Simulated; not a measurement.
# Single-point calculation of CHFInNO

- system: CHFInNO, SMILES N#C[O][InH][F]
- method: RKS PBE0-D4/def2-TZVPP

The geometry comes from this level: PBE0-D4/def2-TZVP.

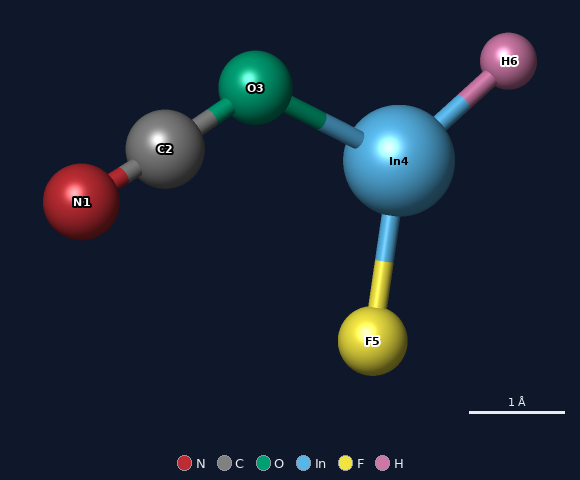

The input geometry (ball-and-stick view, seen at a tilt; atoms are numbered from 1 in the order of the input). Sticks mark near contacts. Bond lengths as drawn: C–N 1.16 Å, C–O 1.27 Å, F–In 1.92 Å, H–In 1.67 Å and In–O 2.03 Å.

## Input file
```yaml
crystal:
  periodic: [false, false, false]
  atoms:
    - {symbol: N, position_ang: [0.862796, -2.346569, -1.070251]}
    - {symbol: C, position_ang: [0.415743, -1.611440, -0.294893]}
    - {symbol: O, position_ang: [-0.079410, -0.840645, 0.583696]}
    - {symbol: In, position_ang: [-0.378491, 1.156073, 0.411061]}
    - {symbol: F, position_ang: [0.230600, 1.665632, -1.335710]}
    - {symbol: H, position_ang: [-1.051229, 1.976939, 1.706096]}
basis:
  gaussian: {orbitals: def2-TZVPP}
hamiltonian: {xc: pbe0, dispersion: d4}
output: {orbitals: {seedname: orbitals}}
```

Hardware: 2 threads of Arm Neoverse V1, 23 GiB of memory available, shared host.

Command:
```bash
dft run in.yaml --threads 2 --pin off --events-out ev --progress --plain --max-ram 4352MiB
```

## The program's output
```
Functional definition: PBE0
  name "PBE0"
  cite "Adamo & Barone, J. Chem. Phys. 110, 6158 (1999) doi:10.1063/1.478522"
  cite "Perdew, Burke & Ernzerhof, Phys. Rev. Lett. 77, 3865 (1996) doi:10.1103/PhysRevLett.77.3865"
  parent pbe
  parameter a = 0.25
  parameter kappa = 0.804
  parameter beta = 0.06672455060314922
  exchange = (1 - a)*pbe_x(kappa = kappa, mu = beta*pi^2/3) + a*exact_x
  correlation = pbe_c(beta = beta)
1182 factors; their error is unknown
mean field evaluation 1: about -12467.4484 eV, gradient 7.1e1 eV
mean field evaluation 2: about -12433.0904 eV, gradient 1.4e2 eV
mean field evaluation 4: about -12475.8013 eV, gradient 1.7e1 eV
mean field evaluation 8: about -12476.2920 eV, gradient 6.5e-2 eV
mean field evaluation 16: about -12476.3635 eV, gradient 2.9e-5 eV
mean field -12476.36351341 eV, -458.4979023349 hartree, gradient 2.9e-5 eV, S^2 0.000000; 0 other end points of the search recorded, 0 dependent functions left out
reference -12476.36354972 eV, -458.4979036694 hartree; 26, 26 occupied and 162, 162 virtual orbitals, 1182 factors
Total energy: -12476.46329488 eV, -458.5015692363 hartree
```

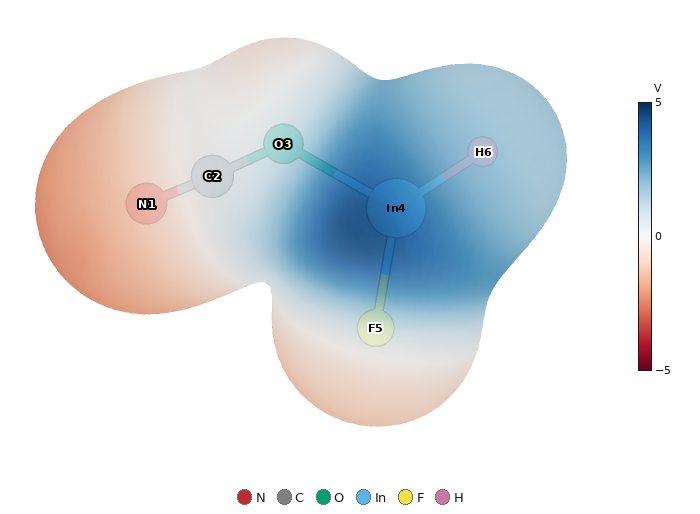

The molecular electrostatic potential painted on the density surface at 0.002 e/bohr³, seen at a tilt; red is negative and blue positive. A positive charge is drawn to the negative regions and a negative charge to the positive ones.

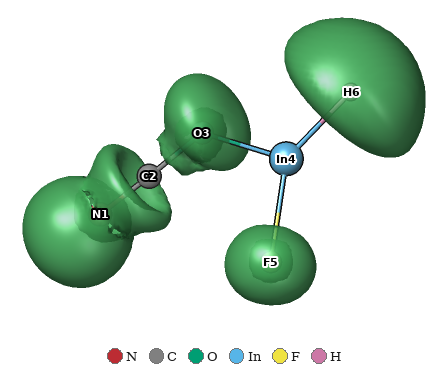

Isosurface of the ELF at 0.75 (green), seen at a tilt. Core shells and regions of very low density are left out. Values along some short contacts: C–N (1.16 Å): the ELF peaks at about 0.85 between the atoms (a multiple bond by its length, whose ELF region spreads away from the axis). C–O (1.27 Å): the ELF peaks at about 0.85 between the atoms (a multiple bond by its length, whose ELF region spreads away from the axis).

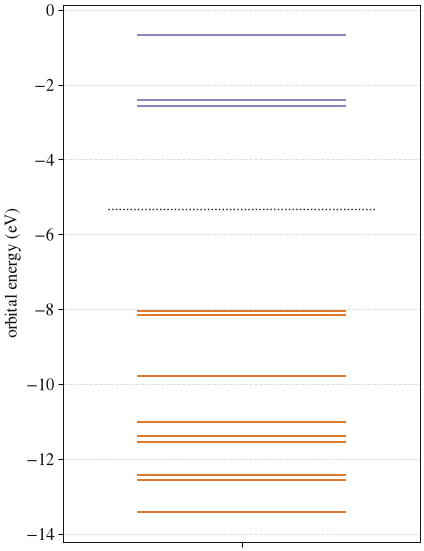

Orbital energies near the frontier; the dotted line parts filled from empty levels, and levels within 0.02 eV of each other stand side by side. Highest filled −8.04 eV, lowest empty −2.58 eV, 5.46 eV apart.

## Summary

- outcome: converged
- total energy: −12476.4633 eV
- mean-field energy: −12476.3635 eV
- dispersion energy: −0.0997 eV
- SCF solution under orbital rotations: stable
- HOMO: −8.04 eV
- LUMO: −2.58 eV
- wall time: 3.5 s (CPU time 6.6 s)
- peak memory: 0.38 GiB
